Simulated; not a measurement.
**CH4O2SW: one molecule under many settings**

Aim: run CH4O2SW under a spread of inputs, and see what each costs and gives.

Program: an electronic-structure code, Gaussian basis. Level of theory: the settings change from run to run. These are calculated values, not measurements.

## 1. The relaxed structure

The geometry comes from an earlier relaxation with PBE0-D4 in a triple-zeta def2 set; it is a stationary point, not always the lowest conformer. W takes a core potential in def2 sets; no spin-orbit term is included.

SMILES `[CH3][W](=[O])([OH])=[S]`, 9 atoms, charge 0, spin multiplicity 1.

Atoms are counted from 1 here; the program's logs count them from 0.

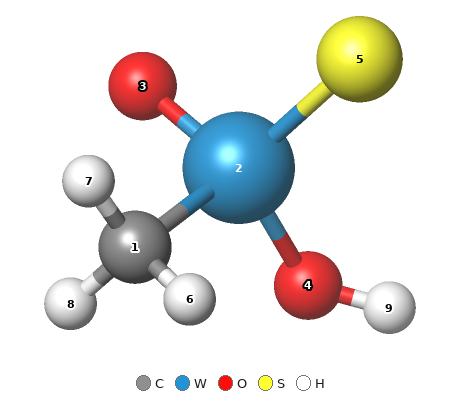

The geometry (carbon grey, tungsten blue, oxygen red, sulfur yellow, hydrogen white); atoms are numbered from 1 in the order of the file.

## 2. CAM-B3LYP/def2-mTZVPP

This run has high accuracy.

File in.yaml:

```yaml
crystal:
  periodic: [false, false, false]
  atoms:
    - {symbol: C, position_ang: [-0.378842, -0.604179, -1.152862]}
    - {symbol: W, position_ang: [0.578812, 0.237914, 0.518500]}
    - {symbol: O, position_ang: [1.902967, -0.785407, 0.799286]}
    - {symbol: O, position_ang: [-0.622565, 0.245213, 1.954328]}
    - {symbol: S, position_ang: [1.222239, 2.171749, -0.109451]}
    - {symbol: H, position_ang: [-1.230904, 0.010968, -1.452783]}
    - {symbol: H, position_ang: [0.312467, -0.684585, -1.994298]}
    - {symbol: H, position_ang: [-0.723746, -1.608570, -0.885325]}
    - {symbol: H, position_ang: [-1.060438, 1.016896, 2.322604]}
basis:
  gaussian: {orbitals: def2-mTZVPP}
hamiltonian: {xc: {name: CAM-B3LYP}}
accuracy: high
output: {forces: true}
```

Command:

```
$ dft run in.yaml --threads 4 --pin off --events-out ev --progress --plain --max-ram 10444MiB
```

What it wrote:

```text
Functional definition: CAM-B3LYP
  name "CAM-B3LYP"
  cite "Yanai, Tew & Handy, Chem. Phys. Lett. 393, 51 (2004) doi:10.1016/j.cplett.2004.06.011"
  cite "Iikura, Tsuneda, Yanai & Hirao, J. Chem. Phys. 115, 3540 (2001) doi:10.1063/1.1383587"
  cite "Becke, Phys. Rev. A 38, 3098 (1988) doi:10.1103/PhysRevA.38.3098"
  cite "Lee, Yang & Parr, Phys. Rev. B 37, 785 (1988) doi:10.1103/PhysRevB.37.785"
  cite "Vosko, Wilk & Nusair, Can. J. Phys. 58, 1200 (1980) doi:10.1139/p80-159"
  parameter alpha = 0.19
  parameter beta = 0.46
  parameter omega = 0.33/bohr
  parameter ac = 0.81
  # Exact exchange under (alpha + beta erf(omega r))/r, Becke's under what is left of 1/r.
  exchange = (1 - alpha - beta)*b88_x + beta*b88_x_sr(omega) + alpha*exact_x + beta*exact_x_lr(omega)
  correlation = (1 - ac)*vwn5_c + ac*lyp_c
3054 factors; integrals over basis functions are off by at most 5.4e-9 eV
572 factors; integrals over basis functions are off by at most 2.6e-9 eV
mean field evaluation 1: about -17845.2330 eV, gradient 9.1e1 eV
mean field evaluation 2: about -17762.9708 eV, gradient 2.3e2 eV
mean field evaluation 4: about -17859.2329 eV, gradient 1.9e1 eV
mean field evaluation 8: about -17859.7961 eV, gradient 6.4e-1 eV
mean field evaluation 16: about -17859.9604 eV, gradient 1.0e-3 eV
mean field -17859.96042005 eV, -656.3414395210 hartree, gradient 4.3e-8 eV, S^2 0.000000; 0 other end points of the search recorded, 0 dependent functions left out
the calculation of the forces begins
reference -17859.96044075 eV, -656.3414402814 hartree; 28, 28 occupied and 122, 122 virtual orbitals, 3054 factors
Total energy: -17859.96044075 eV, -656.3414402814 hartree
Atom 0 at    -0.378842    -0.604179    -1.152862 Å, force    -0.094606    -0.099872    -0.156943 eV/Å
Atom 1 at     0.578812     0.237914     0.518500 Å, force    -0.009762     0.145410    -0.102590 eV/Å
Atom 2 at     1.902967    -0.785407     0.799286 Å, force     0.323582    -0.309140     0.075740 eV/Å
Atom 3 at    -0.622565     0.245213     1.954328 Å, force    -0.202795    -0.115818     0.280979 eV/Å
Atom 4 at     1.222239     2.171749    -0.109451 Å, force     0.106316     0.318528    -0.109733 eV/Å
Atom 5 at    -1.230904     0.010968    -1.452783 Å, force     0.024157    -0.049499    -0.016203 eV/Å
Atom 6 at     0.312467    -0.684585    -1.994298 Å, force    -0.057687    -0.016472     0.010530 eV/Å
Atom 7 at    -0.723746    -1.608570    -0.885325 Å, force     0.001003     0.035280    -0.044113 eV/Å
Atom 8 at    -1.060438     1.016896     2.322604 Å, force    -0.090208     0.091584     0.062334 eV/Å
Dipole moment:    -0.703409     0.052710     0.040104 e Å
```

Wall time 10 s (4 threads of Arm Neoverse V1, shared host); peak memory 0.87 GiB.

Largest force 0.454 eV/Å, dipole 3.39 D.

## 3. B3LYP5/def2-mTZVP

Set apart from the defaults: multiplicity 3, atoms shaken by 0.08 Å.

File in.yaml:

```yaml
crystal:
  periodic: [false, false, false]
  atoms:
    - {symbol: C, position_ang: [-0.395086, -0.564313, -1.148030]}
    - {symbol: W, position_ang: [0.530490, 0.341706, 0.588827]}
    - {symbol: O, position_ang: [1.885713, -0.765194, 0.893317]}
    - {symbol: O, position_ang: [-0.533199, 0.127717, 2.010423]}
    - {symbol: S, position_ang: [1.142685, 2.169572, -0.163919]}
    - {symbol: H, position_ang: [-1.194450, 0.062918, -1.433620]}
    - {symbol: H, position_ang: [0.439093, -0.599314, -2.086239]}
    - {symbol: H, position_ang: [-0.585352, -1.545219, -0.840206]}
    - {symbol: H, position_ang: [-1.035420, 1.022521, 2.305474]}
basis:
  gaussian: {orbitals: def2-mTZVP}
magnetization: {spin_polarized: true, initial_magnetization: 2}
hamiltonian: {xc: {name: B3LYP5}}
```

Same command.

What it wrote:

```text
Functional definition: B3LYP5
  name "B3LYP5"
  cite "Stephens, Devlin, Chabalowski & Frisch, J. Phys. Chem. 98, 11623 (1994) doi:10.1021/j100096a001"
  cite "Becke, Phys. Rev. A 38, 3098 (1988) doi:10.1103/PhysRevA.38.3098"
  cite "Lee, Yang & Parr, Phys. Rev. B 37, 785 (1988) doi:10.1103/PhysRevB.37.785"
  cite "Vosko, Wilk & Nusair, Can. J. Phys. 58, 1200 (1980) doi:10.1139/p80-159"
  parameter a0 = 0.2
  parameter ax = 0.72
  parameter ac = 0.81
  exchange = (1 - a0 - ax)*slater_x + ax*b88_x + a0*exact_x
  correlation = (1 - ac)*vwn5_c + ac*lyp_c
1273 factors; their error is unknown
mean field evaluation 1: about -17833.8059 eV, gradient 7.2e1 eV
mean field evaluation 2: about -17629.8785 eV, gradient 1.9e2 eV
mean field evaluation 4: about -17848.0966 eV, gradient 3.3e1 eV
mean field evaluation 8: about -17853.8553 eV, gradient 3.2e0 eV
mean field evaluation 16: about -17853.9523 eV, gradient 5.8e-2 eV
mean field evaluation 32: about -17853.9539 eV, gradient 6.0e-4 eV
mean field evaluation 64: about -17853.7111 eV, gradient 1.5e0 eV
mean field -17853.95389879 eV, -656.1207039361 hartree, gradient 7.5e-6 eV, S^2 2.020678; 6 other end points of the search recorded, 0 dependent functions left out
reference -17853.95416716 eV, -656.1207137983 hartree; 29, 27 occupied and 108, 110 virtual orbitals, 1273 factors
Total energy: -17853.95416716 eV, -656.1207137983 hartree
```

Wall time 14 s (4 threads of Arm Neoverse V1, shared host); peak memory 0.69 GiB.

⟨S²⟩ 2.021.

## 4. BHLYP/def2-SVPD

Options: charge -1, multiplicity 2.

File in.yaml:

```yaml
crystal:
  periodic: [false, false, false]
  atoms:
    - {symbol: C, position_ang: [-0.378842, -0.604179, -1.152862]}
    - {symbol: W, position_ang: [0.578812, 0.237914, 0.518500]}
    - {symbol: O, position_ang: [1.902967, -0.785407, 0.799286]}
    - {symbol: O, position_ang: [-0.622565, 0.245213, 1.954328]}
    - {symbol: S, position_ang: [1.222239, 2.171749, -0.109451]}
    - {symbol: H, position_ang: [-1.230904, 0.010968, -1.452783]}
    - {symbol: H, position_ang: [0.312467, -0.684585, -1.994298]}
    - {symbol: H, position_ang: [-0.723746, -1.608570, -0.885325]}
    - {symbol: H, position_ang: [-1.060438, 1.016896, 2.322604]}
basis:
  gaussian: {orbitals: def2-SVPD}
total_charge: -1
magnetization: {spin_polarized: true, initial_magnetization: 1}
hamiltonian: {xc: {name: BHLYP}}
output: {forces: true}
```

Same command.

What it wrote:

```text
Functional definition: BHLYP
  name "BHLYP"
  cite "Becke, J. Chem. Phys. 98, 1372 (1993) doi:10.1063/1.464304"
  cite "Becke, Phys. Rev. A 38, 3098 (1988) doi:10.1103/PhysRevA.38.3098"
  cite "Lee, Yang & Parr, Phys. Rev. B 37, 785 (1988) doi:10.1103/PhysRevB.37.785"
  parameter a = 0.5
  exchange = (1 - a)*b88_x + a*exact_x
  correlation = lyp_c
1525 factors; integrals over basis functions are off by at most 1.2e-3 eV
mean field evaluation 1: about -17839.5302 eV, gradient 4.5e1 eV
mean field evaluation 2: about -17808.3070 eV, gradient 1.0e2 eV
mean field evaluation 4: about -17847.8218 eV, gradient 5.8e0 eV
mean field evaluation 8: about -17848.1843 eV, gradient 9.8e-1 eV
mean field evaluation 16: about -17848.2171 eV, gradient 1.1e-1 eV
mean field evaluation 32: about -17848.2214 eV, gradient 3.5e-4 eV
mean field -17848.22138699 eV, -655.9100380131 hartree, gradient 1.5e-6 eV, S^2 0.756495; 2 other end points of the search recorded, 0 dependent functions left out
the calculation of the forces begins
reference -17848.22158197 eV, -655.9100451783 hartree; 29, 28 occupied and 131, 132 virtual orbitals, 1525 factors
Total energy: -17848.22158197 eV, -655.9100451783 hartree
Atom 0 at    -0.378842    -0.604179    -1.152862 Å, force    -0.199441    -0.521449    -0.319093 eV/Å
Atom 1 at     0.578812     0.237914     0.518500 Å, force     1.344169    -0.799815    -0.664128 eV/Å
Atom 2 at     1.902967    -0.785407     0.799286 Å, force     1.115214    -1.496808     0.084920 eV/Å
Atom 3 at    -0.622565     0.245213     1.954328 Å, force    -2.589756     0.740735     2.445870 eV/Å
Atom 4 at     1.222239     2.171749    -0.109451 Å, force     0.407957     2.751296    -0.840379 eV/Å
Atom 5 at    -1.230904     0.010968    -1.452783 Å, force    -0.072272    -0.031274    -0.045439 eV/Å
Atom 6 at     0.312467    -0.684585    -1.994298 Å, force    -0.066564    -0.009510    -0.199173 eV/Å
Atom 7 at    -0.723746    -1.608570    -0.885325 Å, force    -0.207511    -0.083570    -0.224816 eV/Å
Atom 8 at    -1.060438     1.016896     2.322604 Å, force     0.268204    -0.549604    -0.237764 eV/Å
Dipole moment:    -0.740883    -0.269205     0.257525 e Å
```

It took 17 s on 4 threads of Arm Neoverse V1, shared host; peak memory 0.62 GiB.

Largest force 3.638 eV/Å, ⟨S²⟩ 0.756.

## 5. PBE-QIDH/def2-mTZVPP

This run has relativity set to scalar.

in.yaml, as its differences from that of step 4:

```diff
@@ -13,6 +13,4 @@
 basis:
-  gaussian: {orbitals: def2-SVPD}
-total_charge: -1
-magnetization: {spin_polarized: true, initial_magnetization: 1}
-hamiltonian: {xc: {name: BHLYP}}
+  gaussian: {orbitals: def2-mTZVPP}
+hamiltonian: {xc: {name: PBE-QIDH}, pseudopotentials: {relativity: scalar}}
 output: {forces: true}
```

The command is unchanged.

What it wrote:

```text
Functional definition: PBE-QIDH
  name "PBE-QIDH"
  cite "Brémond, Sancho-García, Pérez-Jiménez & Adamo, J. Chem. Phys. 141, 031101 (2014) doi:10.1063/1.4890314"
  cite "Perdew, Burke & Ernzerhof, Phys. Rev. Lett. 77, 3865 (1996) doi:10.1103/PhysRevLett.77.3865"
  parameter a = 3^(-1/3)
  parameter c = 1/3
  exchange = (1 - a)*pbe_x + a*exact_x
  correlation = (1 - c)*pbe_c + c*(mp2_os + mp2_ss)
1455 factors; integrals over basis functions are off by at most 9.5e-4 eV
mean field evaluation 1: about -17852.8367 eV, gradient 7.4e1 eV
mean field evaluation 2: about -17852.8759 eV, gradient 7.4e1 eV
mean field evaluation 4: about -17862.1511 eV, gradient 1.9e1 eV
mean field evaluation 8: about -17862.8331 eV, gradient 6.0e-1 eV
mean field evaluation 16: about -17862.8395 eV, gradient 1.5e-3 eV
mean field -17862.83954347 eV, -656.4472453552 hartree, gradient 1.8e-6 eV, S^2 0.000000; 0 other end points of the search recorded, 0 dependent functions left out
8 core orbitals not correlated: weight in the atoms' cores, before any rotation towards them, 1.000 or more for the frozen orbitals, at most 0.000 for the correlated occupied ones
reference -17862.83955467 eV, -656.4472457667 hartree; 20, 20 occupied and 122, 122 virtual orbitals, 1455 factors
second order -34.64162295 eV of doubles, -0.00000000 eV of singles
the calculation of the forces begins
Total energy: -17874.38676232 eV, -656.8715978208 hartree
Relativity: scalar
Atom 0 at    -0.378842    -0.604179    -1.152862 Å, force    -0.072988    -0.120912    -0.220896 eV/Å
Atom 1 at     0.578812     0.237914     0.518500 Å, force    -0.630156     0.177577    -0.129546 eV/Å
Atom 2 at     1.902967    -0.785407     0.799286 Å, force     0.663654    -0.511719     0.137175 eV/Å
Atom 3 at    -0.622565     0.245213     1.954328 Å, force    -0.245884     0.027078     0.396483 eV/Å
Atom 4 at     1.222239     2.171749    -0.109451 Å, force     0.213570     0.472929    -0.175546 eV/Å
Atom 5 at    -1.230904     0.010968    -1.452783 Å, force     0.112482    -0.093480     0.028642 eV/Å
Atom 6 at     0.312467    -0.684585    -1.994298 Å, force    -0.117324    -0.007900     0.083530 eV/Å
Atom 7 at    -0.723746    -1.608570    -0.885325 Å, force     0.039043     0.132796    -0.056403 eV/Å
Atom 8 at    -1.060438     1.016896     2.322604 Å, force     0.037604    -0.076370    -0.063438 eV/Å
Dipole moment:    -0.647459     0.042754     0.058087 e Å
```

It took 9.5 s on 4 threads of Arm Neoverse V1, shared host; peak memory 0.56 GiB.

Largest force 0.849 eV/Å, dipole 3.13 D.

## 6. LC-wPBE/def2-SVPD

Set apart from the defaults: unrestricted orbitals, a grid of angular degree 47.

in.yaml, as its differences from that of step 5:

```diff
@@ -13,4 +13,4 @@
 basis:
-  gaussian: {orbitals: def2-mTZVPP}
-hamiltonian: {xc: {name: PBE-QIDH}, pseudopotentials: {relativity: scalar}}
-output: {forces: true}
+  gaussian: {orbitals: def2-SVPD, final_grid: {core_spheres: 20, valence_spheres: 16, degree: 47}}
+magnetization: {spin_polarized: true, initial_magnetization: 0}
+hamiltonian: {xc: {name: LC-wPBE}}
```

The command is unchanged.

What it wrote:

```text
Functional definition: LC-wPBE
  name "LC-wPBE"
  cite "Vydrov & Scuseria, J. Chem. Phys. 125, 234109 (2006) doi:10.1063/1.2409292"
  cite "Heyd & Scuseria, J. Chem. Phys. 120, 7274 (2004) doi:10.1063/1.1668634"
  cite "Ernzerhof & Perdew, J. Chem. Phys. 109, 3313 (1998) doi:10.1063/1.476928"
  cite "Perdew, Burke & Ernzerhof, Phys. Rev. Lett. 77, 3865 (1996) doi:10.1103/PhysRevLett.77.3865"
  parent pbe
  parameter omega = 0.4/bohr
  exchange = pbe_x_sr(omega) + exact_x_lr(omega)
  correlation = pbe_c
1381 factors; their error is unknown
631 factors; integrals over basis functions are off by at most 3.4e-5 eV
mean field evaluation 1: about -17834.8499 eV, gradient 5.9e1 eV
mean field evaluation 2: about -17786.5837 eV, gradient 1.3e2 eV
mean field evaluation 4: about -17848.0072 eV, gradient 8.1e0 eV
mean field evaluation 8: about -17848.2284 eV, gradient 2.2e-1 eV
mean field evaluation 16: about -17848.1687 eV, gradient 1.8e-3 eV
mean field -17848.16871967 eV, -655.9081025246 hartree, gradient 1.7e-5 eV, S^2 0.000000; 0 other end points of the search recorded, 0 dependent functions left out
reference -17848.16871968 eV, -655.9081025250 hartree; 28, 28 occupied and 132, 132 virtual orbitals, 1381 factors
Total energy: -17848.16871968 eV, -655.9081025250 hartree
```

Wall time 8 s (4 threads of Arm Neoverse V1, shared host); peak memory 0.52 GiB.

⟨S²⟩ 0.000.

(Continued in part 2 of 2.)
